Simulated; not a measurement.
**Geometry relaxation of NbP2 (part 1 of 2)**

NbP2 (C2/m, 6 atoms in the cell), computed with DFT, revPBE, dispersion d4, plane waves, PAW, no spin polarisation.

The structure derives from a Materials Project entry. Figures and captions count atoms from 1; the log counts them from 0 in places.

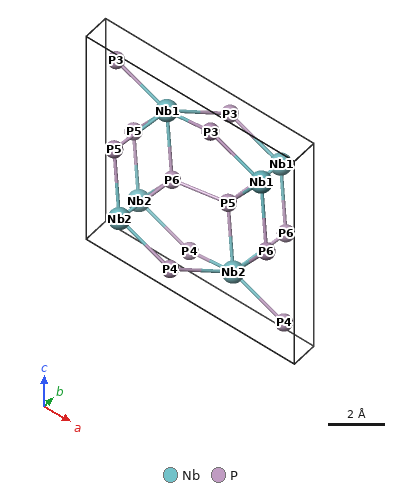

*The starting structure (ball-and-stick view of the cell 2 times as large as that of the calculation, set on its symmetry axes, seen slightly off an axis; atoms are numbered from 1 in the order of the input). An atom can appear more than once, as a periodic image.*

## Input
```yaml
crystal:
  lattice:
    - [4.4090430826, -1.6201924167, 0.009101289]
    - [4.4090430826, 1.6201924167, 0.009101289]
    - [-3.6397125292, 0.0, 6.5518155502]
  atoms:
    - { symbol: Nb, position: [0.8407426319, 0.8407426319, 0.7999485671] }
    - { symbol: Nb, position: [0.1592573681, 0.1592573681, 0.2000514329] }
    - { symbol: P, position: [0.597212422, 0.597212422, 0.8986468141] }
    - { symbol: P, position: [0.402787578, 0.402787578, 0.1013531859] }
    - { symbol: P, position: [0.1343831097, 0.1343831097, 0.5259152984] }
    - { symbol: P, position: [0.8656168903, 0.8656168903, 0.4740847016] }
basis:
  ecutwfc: 420
  ecutrho_ratio: 4
kpoints:
  mp_grid: { grid: [12, 12, 6] }
hamiltonian:
  xc: revpbe
  dispersion: d4
scf:
  occupations: { method: fermi_dirac, width: 0.15 }
output:
  forces: true
  eigenvalues: true
  stress: true
relax:
  adjacent_minimum: "off"
  f_tol: 0.001
  max_steps: 60
  cell: { stress_tol: 0.01 }
```

Command:
```bash
dft run input.yaml --threads 4 --pin off --max-ram 12288MiB --backend cpu --events-out ev --progress --plain --runs-dir out
```

## The program's output
```
band count auto-derived: 30 (N_el = 46.0; filled up to band 23; 29 by the electrons, moments and atoms)
Engine: dft, x86_64-unknown-linux-gnu
Pseudopotentials: kind: paw
Pseudopotential: Nb, paw, valence charge 13, recommended cutoff 420 eV (normal), Nb.paw
Pseudopotential: P, paw, valence charge 5, recommended cutoff 420 eV (normal), P.paw
Functional definition: revPBE
  parameter kappa = 1.245
  parameter beta = 0.06672455060314922
  exchange = pbe_x(kappa = kappa, mu = beta*pi^2/3)
  correlation = pbe_c(beta = beta)
Crystal: 6 atoms, lattice volume = 93.713 Å³
Basis set: ecut = 420 eV, 1839 PW (Γ), exchange–correlation on 64×64×108 points (8 copies of the dense FFT grid, shifted against one another)
Bands: 30, of which v1, the nominal top of the filled ones, is band 23 counted from 1 (22 counted from 0)
Symmetry: 4 space group operations
Space group: C2/m (ITA 12), of the structure as read, at distance tolerance 4.5e-5 Å
k-points: 242 of 864
Non-local potential: Nb, projectors of the file, l = 0: 3, l = 1: 2, l = 2: 2, l = 3: 1
Non-local potential: P, projectors of the file, l = 0: 2, l = 1: 2, l = 2: 2
PAW form: soft (Blöchl's): semilocal exchange-correlation on the pseudo side does not see the compensation charge
PAW frozen core: Nb, regenerated for the run's functional, and the local potential with it (the file was generated under x = pbe(κ = 0.804, μ = 0.2195149727645171), c = pbe(β = 0.06672455060314922))
PAW frozen core: P, regenerated for the run's functional, and the local potential with it (the file was generated under x = pbe(κ = 0.804, μ = 0.2195149727645171), c = pbe(β = 0.06672455060314922))
PAW one-centre angular grid: Nb, 590 points (default); XC on 64 Gauss nodes
PAW one-centre angular grid: P, 110 points (default); XC on 64 Gauss nodes
Initial density: superposition of atomic densities (neutral atoms: chi_scale 0, normalization atom), corrected by the library's trained network
Initial wavefunctions: pseudopotential atomic-orbital guess
Functional: x = revpbe(κ = 1.245, μ = 0.2195149727645171), c = pbe(β = 0.06672455060314922)
SCF iter   1: F=—  HF=-12155.380729 eV  |F-HF|=—  |Δ(HF+E_count)|=         —  Δρ=5.74e-3  dr2=1.94e-2  ethr=1.77e-3  ⟨swp⟩=5.8  Hψ=35033  notcnv=0
preconditioner: auto → Kerker (q_TF=auto, 2.423 Å⁻¹)  [metal: Δε(μ)=0.019 eV  Ē_g=7.566 eV  σ=0.150 eV  W_gap=0.03  n_scr=20 (ndim 8)  ℏωp=21.0 eV  f_vac=0.000  D(μ)=0.71/eV (n_scr^D=2)]
SCF iter   2: F=—  HF=-12155.385502 eV  |F-HF|=—  |Δ(HF+E_count)|=   4.77e-3  Δρ=3.30e-3  dr2=6.75e-3  ethr=4.21e-5  ⟨swp⟩=1.0  Hψ=9198  notcnv=0
SCF iter   3: F=—  HF=-12155.387908 eV  |F-HF|=—  |Δ(HF+E_count)|=   2.41e-3  Δρ=3.02e-4  dr2=1.90e-4  ethr=1.47e-5  ⟨swp⟩=2.6  Hψ=10787  notcnv=0
SCF iter   4: F=—  HF=-12155.387907 eV  |F-HF|=—  |Δ(HF+E_count)|=   9.12e-7  Δρ=9.47e-5  dr2=1.75e-5  ethr=4.12e-7  ⟨swp⟩=2.6  Hψ=10768  notcnv=0
SCF iter   5: F=—  HF=-12155.387903 eV  |F-HF|=—  |Δ(HF+E_count)|=   3.93e-6  Δρ=2.22e-5  dr2=1.03e-6  ethr=3.81e-8  ⟨swp⟩=2.5  Hψ=10571  notcnv=0
SCF iter   6: F=-12155.387903 eV  HF=-12155.387903 eV  |F-HF|=6.07e-9  |Δ(HF+E_count)|=   2.90e-8  Δρ=4.67e-6  dr2=3.27e-8  ethr=2.17e-10  ⟨swp⟩=6.1  Hψ=31848  notcnv=0
SCF 1 converged in 6 iterations: F = -12155.387903 eV  dr2 = 3.27e-8
  greatest PAW one-centre occupation: 0.998 electrons in one spin orbital (limit 2), on the Nb atom at site 1 (counted from 0), in its partial waves of l = 0
relax step   1: F+E_penalty+E_count = -12155.38790281 eV  Δ(F+E_penalty+E_count) = +0.000e0 eV  max|allowed force component| = 1.403e-1 eV/Å  Δτ_max = 0.0000 Å  P = -1.216 GPa  Ω = 93.713 Å³  (6 SCF iters, dr2 threshold 1.00e-7 eV, accepted)
Crystal: 6 atoms, lattice volume = 92.313 Å³
Basis set: ecut = 420 eV, 1809 PW (Γ), exchange–correlation on 64×64×108 points (8 copies of the dense FFT grid, shifted against one another)
Initial density: handed on by an earlier stage of this run
Initial wavefunctions: those handed on with the density
iter 1 solved again at ethr=6.80e-6 eV; its pass at ethr=3.10e-3 eV (dr2=3.13e-3 eV) is discarded
SCF iter   1: F=—  HF=-12155.390244 eV  |F-HF|=—  |Δ(HF+E_count)|=         —  Δρ=1.79e-3  dr2=3.36e-3  ethr=6.80e-6  ⟨swp⟩=2.0  Hψ=40898  notcnv=0
preconditioner: auto → Kerker (q_TF=auto, 2.429 Å⁻¹)  [metal: Δε(μ)=0.034 eV  Ē_g=7.630 eV  σ=0.150 eV  W_gap=0.06  n_scr=20 (ndim 8)  ℏωp=21.2 eV  f_vac=0.000  D(μ)=0.73/eV (n_scr^D=2)]
SCF iter   2: F=—  HF=-12155.389857 eV  |F-HF|=—  |Δ(HF+E_count)|=   3.86e-4  Δρ=1.06e-3  dr2=1.19e-3  ethr=6.80e-6  ⟨swp⟩=1.0  Hψ=7260  notcnv=0
SCF iter   3: F=—  HF=-12155.389655 eV  |F-HF|=—  |Δ(HF+E_count)|=   2.03e-4  Δρ=1.52e-4  dr2=2.86e-5  ethr=2.59e-6  ⟨swp⟩=2.0  Hψ=9922  notcnv=0
SCF iter   4: F=—  HF=-12155.389656 eV  |F-HF|=—  |Δ(HF+E_count)|=   9.91e-7  Δρ=4.30e-5  dr2=2.66e-6  ethr=6.21e-8  ⟨swp⟩=2.5  Hψ=11014  notcnv=0
iter 5 did not close the SCF: its close was put off for the readings that it lacked (scf_convergence_deferred on its scf_iter line)
SCF iter   5: F=-12155.389656 eV  HF=-12155.389656 eV  |F-HF|=6.55e-8  |Δ(HF+E_count)|=   7.17e-7  Δρ=8.44e-6  dr2=1.69e-7  ethr=5.78e-9  ⟨swp⟩=2.0  Hψ=10496  notcnv=0
SCF iter   6: F=-12155.389656 eV  HF=-12155.389656 eV  |F-HF|=1.09e-9  |Δ(HF+E_count)|=   1.80e-8  Δρ=1.89e-6  dr2=4.81e-9  ethr=3.68e-10  ⟨swp⟩=2.3  Hψ=25337  notcnv=0
SCF 2 converged in 6 iterations: F = -12155.389656 eV  dr2 = 4.81e-9
relax step   2: F+E_penalty+E_count = -12155.38965631 eV  Δ(F+E_penalty+E_count) = -1.754e-3 eV  max|allowed force component| = 7.833e-2 eV/Å  Δτ_max = 0.0243 Å  P = +0.803 GPa  Ω = 92.313 Å³  energy of the carried Pulay correction = +2.496e-4 eV  (6 SCF iters, dr2 threshold 6.00e-7 eV, accepted)
Crystal: 6 atoms, lattice volume = 92.890 Å³
Basis set: ecut = 420 eV, 1829 PW (Γ), exchange–correlation on 64×64×108 points (8 copies of the dense FFT grid, shifted against one another)
iter 1 solved again at ethr=2.42e-6 eV; its pass at ethr=3.10e-3 eV (dr2=1.11e-3 eV) is discarded
SCF iter   1: F=—  HF=-12155.394695 eV  |F-HF|=—  |Δ(HF+E_count)|=         —  Δρ=8.88e-4  dr2=1.10e-3  ethr=2.42e-6  ⟨swp⟩=2.0  Hψ=42340  notcnv=0
preconditioner: auto → Kerker (q_TF=auto, 2.427 Å⁻¹)  [metal: Δε(μ)=0.019 eV  Ē_g=7.612 eV  σ=0.150 eV  W_gap=0.03  n_scr=20 (ndim 8)  ℏωp=21.1 eV  f_vac=0.000  D(μ)=0.71/eV (n_scr^D=2)]
SCF iter   2: F=—  HF=-12155.394544 eV  |F-HF|=—  |Δ(HF+E_count)|=   1.51e-4  Δρ=5.16e-4  dr2=3.89e-4  ethr=2.39e-6  ⟨swp⟩=1.0  Hψ=7260  notcnv=0
SCF iter   3: F=—  HF=-12155.394461 eV  |F-HF|=—  |Δ(HF+E_count)|=   8.29e-5  Δρ=7.77e-5  dr2=8.29e-6  ethr=8.46e-7  ⟨swp⟩=2.0  Hψ=9996  notcnv=0
SCF iter   4: F=—  HF=-12155.394462 eV  |F-HF|=—  |Δ(HF+E_count)|=   4.30e-7  Δρ=2.05e-5  dr2=8.72e-7  ethr=1.80e-8  ⟨swp⟩=2.5  Hψ=11431  notcnv=0
iter 5 did not close the SCF: its close was put off for the readings that it lacked (scf_convergence_deferred on its scf_iter line)
SCF iter   5: F=-12155.394462 eV  HF=-12155.394462 eV  |F-HF|=8.04e-9  |Δ(HF+E_count)|=   1.07e-7  Δρ=5.44e-6  dr2=4.42e-8  ethr=1.90e-9  ⟨swp⟩=2.1  Hψ=10283  notcnv=0
SCF iter   6: F=-12155.394462 eV  HF=-12155.394462 eV  |F-HF|=3.13e-10  |Δ(HF+E_count)|=   7.31e-9  Δρ=1.24e-6  dr2=1.89e-9  ethr=9.61e-11  ⟨swp⟩=1.9  Hψ=20602  notcnv=0
SCF 3 converged in 6 iterations: F = -12155.394462 eV  dr2 = 1.89e-9
relax step   3: F+E_penalty+E_count = -12155.39446199 eV  Δ(F+E_penalty+E_count) = -4.806e-3 eV  max|allowed force component| = 7.828e-2 eV/Å  Δτ_max = 0.0086 Å  P = +0.018 GPa  Ω = 92.890 Å³  energy of the carried Pulay correction = +1.463e-4 eV  (6 SCF iters, dr2 threshold 6.00e-7 eV, accepted)
Crystal: 6 atoms, lattice volume = 92.962 Å³
iter 1 solved again at ethr=1.49e-6 eV; its pass at ethr=3.10e-3 eV (dr2=6.84e-4 eV) is discarded
SCF iter   1: F=—  HF=-12155.394767 eV  |F-HF|=—  |Δ(HF+E_count)|=         —  Δρ=6.43e-4  dr2=6.93e-4  ethr=1.49e-6  ⟨swp⟩=2.7  Hψ=36250  notcnv=0
preconditioner: auto → Kerker (q_TF=auto, 2.426 Å⁻¹)  [metal: Δε(μ)=0.020 eV  Ē_g=7.605 eV  σ=0.150 eV  W_gap=0.03  n_scr=20 (ndim 8)  ℏωp=21.1 eV  f_vac=0.000  D(μ)=0.71/eV (n_scr^D=2)]
SCF iter   2: F=—  HF=-12155.394697 eV  |F-HF|=—  |Δ(HF+E_count)|=   7.03e-5  Δρ=3.64e-4  dr2=2.20e-4  ethr=1.49e-6  ⟨swp⟩=1.0  Hψ=7260  notcnv=0
SCF iter   3: F=—  HF=-12155.394659 eV  |F-HF|=—  |Δ(HF+E_count)|=   3.76e-5  Δρ=4.61e-5  dr2=5.56e-6  ethr=4.78e-7  ⟨swp⟩=2.3  Hψ=9456  notcnv=0
iter 4 did not close the SCF: its close was put off for the readings that it lacked (scf_convergence_deferred on its scf_iter line)
SCF iter   4: F=-12155.394658 eV  HF=-12155.394658 eV  |F-HF|=1.63e-7  |Δ(HF+E_count)|=   7.62e-7  Δρ=1.35e-5  dr2=2.89e-7  ethr=1.21e-8  ⟨swp⟩=2.2  Hψ=9523  notcnv=0
iter 5 did not close the SCF: its close was put off for the readings that it lacked (scf_convergence_deferred on its scf_iter line)
SCF iter   5: F=-12155.394658 eV  HF=-12155.394658 eV  |F-HF|=5.18e-9  |Δ(HF+E_count)|=   3.02e-8  Δρ=2.60e-6  dr2=1.32e-8  ethr=6.28e-10  ⟨swp⟩=2.3  Hψ=10260  notcnv=0
SCF iter   6: F=-12155.394658 eV  HF=-12155.394658 eV  |F-HF|=9.64e-11  |Δ(HF+E_count)|=  3.00e-10  Δρ=6.18e-7  dr2=6.08e-10  ethr=2.88e-11  ⟨swp⟩=1.7  Hψ=19914  notcnv=0
SCF 4 converged in 6 iterations: F = -12155.394658 eV  dr2 = 6.08e-10
relax step   4: F+E_penalty+E_count = -12155.39465835 eV  Δ(F+E_penalty+E_count) = -1.964e-4 eV  max|allowed force component| = 4.518e-2 eV/Å  Δτ_max = 0.0067 Å  P = -0.096 GPa  Ω = 92.962 Å³  energy of the carried Pulay correction = +1.334e-4 eV  (6 SCF iters, dr2 threshold 3.83e-7 eV, accepted)
Crystal: 6 atoms, lattice volume = 92.910 Å³
iter 1 solved again at ethr=1.84e-7 eV; its pass at ethr=3.10e-3 eV (dr2=8.45e-5 eV) is discarded
SCF iter   1: F=—  HF=-12155.394852 eV  |F-HF|=—  |Δ(HF+E_count)|=         —  Δρ=2.50e-4  dr2=8.62e-5  ethr=1.84e-7  ⟨swp⟩=2.0  Hψ=36047  notcnv=0
preconditioner: auto → Kerker (q_TF=auto, 2.427 Å⁻¹)  [metal: Δε(μ)=0.017 eV  Ē_g=7.606 eV  σ=0.150 eV  W_gap=0.03  n_scr=20 (ndim 8)  ℏωp=21.1 eV  f_vac=0.000  D(μ)=0.72/eV (n_scr^D=2)]
SCF iter   2: F=—  HF=-12155.394841 eV  |F-HF|=—  |Δ(HF+E_count)|=   1.15e-5  Δρ=1.40e-4  dr2=2.54e-5  ethr=1.84e-7  ⟨swp⟩=1.0  Hψ=7260  notcnv=0
SCF iter   3: F=—  HF=-12155.394837 eV  |F-HF|=—  |Δ(HF+E_count)|=   3.96e-6  Δρ=1.96e-5  dr2=7.42e-7  ethr=5.53e-8  ⟨swp⟩=2.5  Hψ=9786  notcnv=0
iter 4 did not close the SCF: its close was put off for the readings that it lacked (scf_convergence_deferred on its scf_iter line)
SCF iter   4: F=-12155.394836 eV  HF=-12155.394836 eV  |F-HF|=1.46e-8  |Δ(HF+E_count)|=   9.22e-8  Δρ=5.12e-6  dr2=3.43e-8  ethr=1.61e-9  ⟨swp⟩=2.2  Hψ=9517  notcnv=0
iter 5 did not close the SCF: its close was put off for the readings that it lacked (scf_convergence_deferred on its scf_iter line)
SCF iter   5: F=-12155.394836 eV  HF=-12155.394836 eV  |F-HF|=6.93e-10  |Δ(HF+E_count)|=   1.04e-9  Δρ=9.72e-7  dr2=1.85e-9  ethr=7.47e-11  ⟨swp⟩=2.2  Hψ=10244  notcnv=0
SCF iter   6: F=-12155.394836 eV  HF=-12155.394836 eV  |F-HF|=4.73e-11  |Δ(HF+E_count)|=  1.04e-10  Δρ=2.52e-7  dr2=1.24e-10  ethr=4.03e-12  ⟨swp⟩=1.3  Hψ=19191  notcnv=0
SCF 5 converged in 6 iterations: F = -12155.394836 eV  dr2 = 1.24e-10
relax step   5: F+E_penalty+E_count = -12155.39483645 eV  Δ(F+E_penalty+E_count) = -1.781e-4 eV  max|allowed force component| = 1.085e-3 eV/Å  Δτ_max = 0.0025 Å  P = -0.002 GPa  Ω = 92.910 Å³  energy of the carried Pulay correction = +1.427e-4 eV  (6 SCF iters, dr2 threshold 1.28e-7 eV, accepted)
iter 1 solved again at ethr=2.22e-9 eV; its pass at ethr=3.10e-3 eV (dr2=1.02e-6 eV) is discarded
SCF iter   1: F=—  HF=-12155.394840 eV  |F-HF|=—  |Δ(HF+E_count)|=         —  Δρ=3.24e-5  dr2=1.04e-6  ethr=2.22e-9  ⟨swp⟩=2.1  Hψ=33332  notcnv=0
preconditioner: auto → Kerker (q_TF=auto, 2.427 Å⁻¹)  [metal: Δε(μ)=0.018 eV  Ē_g=7.607 eV  σ=0.150 eV  W_gap=0.03  n_scr=20 (ndim 8)  ℏωp=21.1 eV  f_vac=0.000  D(μ)=0.72/eV (n_scr^D=2)]
SCF iter   2: F=—  HF=-12155.394837 eV  |F-HF|=—  |Δ(HF+E_count)|=   2.94e-6  Δρ=1.95e-5  dr2=4.04e-7  ethr=2.22e-9  ⟨swp⟩=1.0  Hψ=7260  notcnv=0
SCF iter   3: F=—  HF=-12155.394837 eV  |F-HF|=—  |Δ(HF+E_count)|=   7.97e-8  Δρ=1.84e-6  dr2=4.79e-9  ethr=8.79e-10  ⟨swp⟩=2.8  Hψ=11667  notcnv=0
SCF iter   4: F=—  HF=-12155.394837 eV  |F-HF|=—  |Δ(HF+E_count)|=  2.73e-11  Δρ=4.92e-7  dr2=2.84e-10  ethr=1.04e-11  ⟨swp⟩=2.7  Hψ=12573  notcnv=0
iter 5 did not close the SCF: its close was put off for the readings that it lacked (scf_convergence_deferred on its scf_iter line)
SCF iter   5: F=-12155.394837 eV  HF=-12155.394837 eV  |F-HF|=1.46e-11  |Δ(HF+E_count)|=  9.09e-12  Δρ=9.46e-8  dr2=2.20e-11  ethr=1.00e-12  ⟨swp⟩=1.1  Hψ=7437  notcnv=0
SCF iter   6: F=-12155.394837 eV  HF=-12155.394837 eV  |F-HF|=3.64e-12  |Δ(HF+E_count)|=  3.64e-12  Δρ=2.28e-8  dr2=9.45e-13  ethr=1.00e-12  ⟨swp⟩=3.0  Hψ=22121  notcnv=0
SCF 6 converged in 6 iterations: F = -12155.394837 eV  dr2 = 9.45e-13
relax step   6: F+E_penalty+E_count = -12155.39483707 eV  Δ(F+E_penalty+E_count) = -6.175e-7 eV  max|allowed force component| = 4.638e-4 eV/Å  Δτ_max = 0.0004 Å  P = -0.001 GPa  Ω = 92.910 Å³  energy of the carried Pulay correction = +1.428e-4 eV  (6 SCF iters, dr2 threshold 7.36e-11 eV, accepted)
Basis set: ecut = 420 eV, 1829 PW (Γ), exchange–correlation on 64×64×100 points (8 copies of the dense FFT grid, shifted against one another)
Initial wavefunctions: pseudopotential atomic-orbital guess (no wavefunctions were taken with the density)
iter 1 solved again at ethr=5.59e-8 eV; its pass at ethr=3.10e-3 eV (dr2=2.57e-5 eV) is discarded
```

Cost: the run behind this (6 atoms in its input) took 61 s of wall time on 4 threads of Intel Xeon Platinum 8375C (Ice Lake), with a peak memory of 0.88 GiB. The host was shared, and the program was a development build.
